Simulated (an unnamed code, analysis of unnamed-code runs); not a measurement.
# Li vacancy with H in LiTaO3: local vibrational mode, PBE, part 2 of 2

Aim: the local vibrational mode of the Li vacancy with H in LiTaO3, to be set beside the measurement. Set-up: PBE, 80-site cell, measured lattice, 420 eV, k: the single point 1/4 1/4 1/4. The model is a cell of 80 host atoms with 1 Li taken out and 1 H put in. The frequencies come from force constants among the defect atom and its neighbours, with the masses of the isotopes named. The measured lattice removes the functional's error in the volume.

unnamed code; PBE, 80-site cell, measured lattice, 420 eV, k: the single point 1/4 1/4 1/4.

So far: The starting structure; Relaxation, charge 0.

## Step 2: Relaxation, charge 0 (continued)

Level of this step: plane-wave PAW DFT, PBE; relaxation of all atoms of a defect supercell (unnamed code).

Relaxation path:

| step | energy less that of the first step (eV) | largest force component (eV/Å) |
| --- | --- | --- |
| 1 | 0.0000 | 3.3812 |
| 2 | -0.8404 | 0.9524 |
| 3 | -0.9300 | 0.6024 |
| 4 | -0.9791 | 0.2366 |
| 5 | -0.9971 | 0.2264 |
| 6 | -1.0028 | 0.1420 |
| 7 | -1.0038 | 0.0923 |
| 8 | -1.0058 | 0.0236 |
| 9 | -1.0059 | 0.0212 |
| 10 | -1.0061 | 0.0061 |

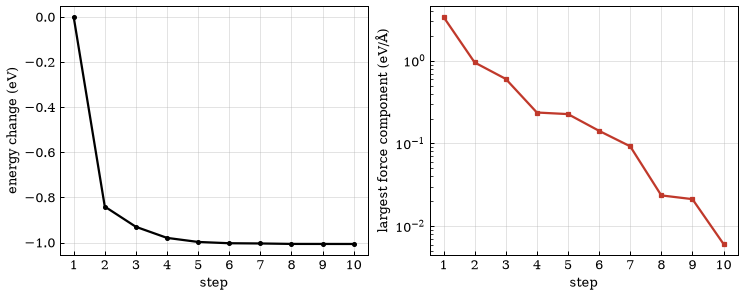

Energy and largest force along the relaxation.

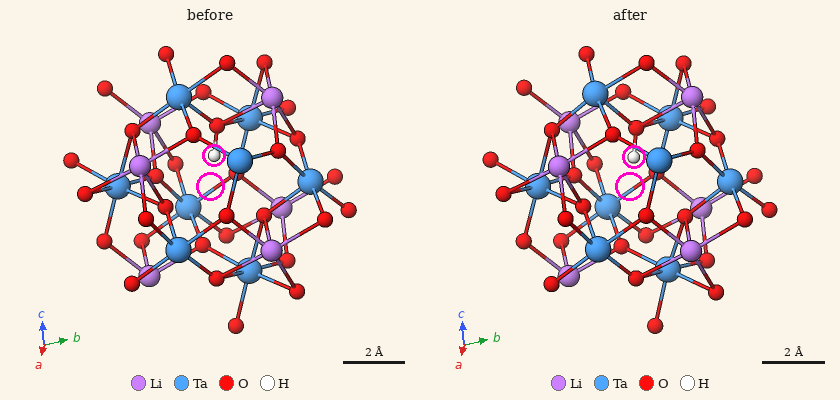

Before and after: the atoms that start within 5 Å of the centre. H80, which moves most, is ringed if it is among them. A ring with no atom in it marks the empty centre.

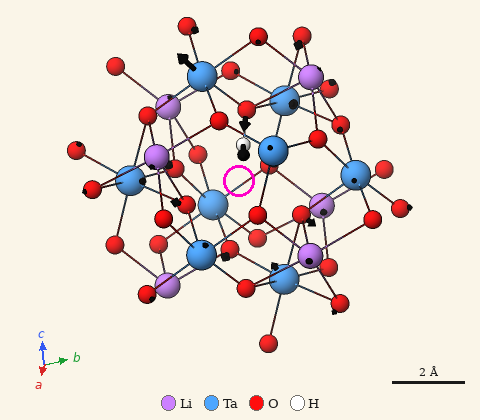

Displacements in the relaxation from the typed sites near the centre, exaggerated; the longest in the cell stands for 0.27 Å. A ring marks the centre wherever it is empty.

The atoms that moved most (Å, from the sites as typed, ahead of the random displacement):

| atom | dx | dy | dz | length |
| --- | --- | --- | --- | --- |
| H80 | 0.110 | 0.078 | 0.230 | 0.267 |
| Ta13 | 0.072 | -0.123 | 0.078 | 0.162 |
| Li62 | -0.012 | 0.003 | 0.101 | 0.102 |
| O37 | 0.060 | 0.074 | 0.010 | 0.095 |
| Li1 | -0.016 | -0.088 | 0.009 | 0.090 |
| Ta34 | -0.043 | 0.025 | -0.052 | 0.072 |
| O68 | 0.024 | 0.022 | -0.061 | 0.069 |
| O35 | 0.052 | 0.038 | 0.023 | 0.068 |

The atoms nearest to the centre after the run:

| atom | distance (Å) |
| --- | --- |
| H80 | 1.030 |
| O37 | 1.932 |
| O56 | 2.104 |
| O65 | 2.118 |
| O60 | 2.322 |
| O39 | 2.331 |
| O68 | 2.351 |
| Ta3 | 2.958 |
| Ta54 | 3.013 |

Neighbours of the added atoms: H80: O37 0.98, O56 2.48, O65 2.57 Å.

Numbers from this step:

```
free energy : -189334.6712 eV
```

The relaxation ends 13 meV an atom lower than the displaced start, with a largest force component of 0.0061 eV/Å.

## Step 3: Local vibrational modes

A local mode lives on the defect and the atoms next to it, so only the sites listed in the input are displaced, which costs far fewer SCF runs than the whole cell would.

This step: plane-wave PAW DFT, PBE; finite-displacement force constants among the atoms nearest to a defect, the others at rest.

Contents of modes/input.yaml:

```yaml
crystal:
  lattice:
    - [5.15399998, 2.97566324, 9.18866661]
    - [-5.15399998, 2.97566324, 9.18866661]
    - [0.0, -5.95132659, 9.18866658]
  atoms:
    - { symbol: Li, position: [0.352594312, 0.355739231, 0.368918437] }
    - { symbol: Li, position: [0.11305994, 0.106979904, 0.104428734] }
    - { symbol: Ta, position: [0.500033908, 0.500335909, 0.500857207] }
[... 30 atom lines left out ...]
    - { symbol: Ta, position: [0.245183583, 0.753615837, 0.74515298] }
[... 1 atom line left out ...]
    - { symbol: O, position: [0.315733876, 0.942243392, 0.635098031] }
    - { symbol: O, position: [0.452848318, 0.635924765, 0.808118834] }
[... 1 atom line left out ...]
    - { symbol: O, position: [0.38063095, 0.695102459, 0.564766786] }
[... 14 atom lines left out ...]
    - { symbol: Ta, position: [0.746600326, 0.253919167, 0.747325103] }
[... 1 atom line left out ...]
    - { symbol: O, position: [0.82002151, 0.43632107, 0.641724564] }
[... 3 atom lines left out ...]
    - { symbol: O, position: [0.562705018, 0.382935417, 0.694820629] }
[... 3 atom lines left out ...]
    - { symbol: Ta, position: [0.746749308, 0.746216672, 0.255439524] }
    - { symbol: O, position: [0.639208929, 0.82230532, 0.436106538] }
[... 2 atom lines left out ...]
    - { symbol: O, position: [0.693925167, 0.562862914, 0.382418547] }
[... 11 atom lines left out ...]
    - { symbol: H, position: [0.548036454, 0.626118803, 0.714447364] }
basis:
  ecutwfc: 420
  xc_grid: 2
hamiltonian:
  xc: pbe
kpoints:
  mp_grid: { grid: [1, 1, 1], shift: [0.25, 0.25, 0.25] }
scf:
  occupations: { method: fermi_dirac, width: 0.01 }
  max_iter: 120
output: {}
checkpoint:
  read: "../relax.run"
phonons:
  supercell: [1, 1, 1]
  displaced_sites: [12, 36, 55, 64, 79]
```

On the command line:

```bash
$ dft run input.yaml --threads 4 --pin off --max-ram 7536MiB --backend cpu --events-out ev --progress --plain --runs-dir out
```

Numbers of over 12 decimals in the logs are rounded to 6 here.

What it wrote:

```text
[...]
Crystal: 80 atoms, lattice volume = 845.536 Å³
Basis set: ecut = 420 eV, 16489 PW (Γ), exchange–correlation on 150×150×150 points (8 copies of the dense FFT grid, shifted against one another)
Bands: 351, of which v1, the nominal top of the filled ones, is band 271 counted from 1 (270 counted from 0)
Symmetry: 1 space group operations
k-points: 1
[...]
iter 1 solved again at ethr=1.01e-11 eV; its pass at ethr=3.10e-3 eV (dr2=5.50e-8 eV) is discarded
[...]
SCF iter   5: F=-189334.671158 eV  HF=-189334.671158 eV  |F-HF|=5.82e-11  |Δ(HF+E_count)|=  2.91e-11  Δρ=7.82e-8  dr2=4.52e-11  ethr=1.00e-12  ⟨swp⟩=3.0  Hψ=1170  notcnv=0
SCF 1 converged in 5 iterations: F = -189334.671158 eV  dr2 = 4.52e-11
[...]
SCF 2 converged in 9 iterations: F = -189334.671086 eV  dr2 = 3.19e-12
[...]
symmetry images taken by strict's conditions (phonons.symmetry_images: auto; settled by no image being taken that strict refuses)
  force constants formed among 5 of 80 sites (Ta 12, O 36, O 55, O 64, H 79); the other 75 at rest. The modes move the named sites alone.
  the frequencies, the zero-point energy and the sums are of the block with the acoustic sum rule laid on its rows. Row sums over every site: 1.8e-4 eV/Å² at the most
  transpose residual: 4.6e-4 eV/Å²
  largest component of a force at the reference: 6.1e-3 eV/Å on a named site, 5.3e-3 eV/Å on a site at rest
  frequencies among the named sites at Γ of the cell (cm⁻¹): 189.30 211.52 221.69 250.69 294.54 299.97 346.01 366.53 371.46 505.41 519.25 707.90 712.37 948.00 3574.16
  unstable modes among the named sites: 0
  frequencies as built, with no sum rule (cm⁻¹): 189.30 211.52 221.69 250.69 294.54 299.96 346.01 366.53 371.46 505.40 519.24 707.90 712.37 947.97 3574.16
  zero-point energy: 0.590090 eV/cell   skipped modes (ω ≤ 0): 0
  not written: the harmonic force-constant file, the file of eigenvectors (these modes' are written with the force constants), the density of states and the dispersion, which are of every site
[key lines of the parts left out:]
SCF converged after 5 iterations
Free energy (F): -189334.671158 eV
Fermi energy:    9.614364 eV
```

Elapsed: 9.3 min, on 4 threads of Arm Neoverse V1, shared host; peak memory 1.9 GiB.

This step gave:

- free energy: -189334.6712 eV

The modes with the largest weight on the probed atoms (the light atom of a pair), for the masses of each isotope. Modes of the displaced atoms (local only where they lie over the host's phonons):

| isotopes | mode (cm⁻¹) | share of the defect atoms |
| --- | --- | --- |
| H | 3574 | 0.942 |
| H | 948.1 | 0.92 |
| H | 519.3 | 0.841 |
| D | 2601 | 0.889 |
| D | 699.5 | 0.359 |
| D | 400.5 | 0.562 |

## Step 4: What came out

```json
{"distance from the defect atom to its nearest neighbour": "0.978 Å", "O-H stretch, 1H": "3574 cm⁻¹", "time of the whole chain": "12 min on 4 threads"}
```

What this shows: O-H stretch, 1H: computed 3574 cm⁻¹, measured 3475 cm⁻¹; 99 cm⁻¹ (3 %) above the measurement. The computed value is harmonic, while the measured line is the anharmonic fundamental, which for X–H stretches usually lies a few per cent lower. Only the named neighbours move, so modes near the host's band are approximate.

[Logs are printed without paths, hosts, clocks, repeated set-up lines and the standing remarks that a program may print on its own settings, such as how far it seeks lower states.]

[Hosts, paths, dates, database ids (printed as entryN), source tags and the programs' standing remarks are cut or masked in the printed files.]

[For some hosts the program warned that the k-mesh of the response run may be too coarse for force constants and the static dielectric constant; such warnings are not shown here.]
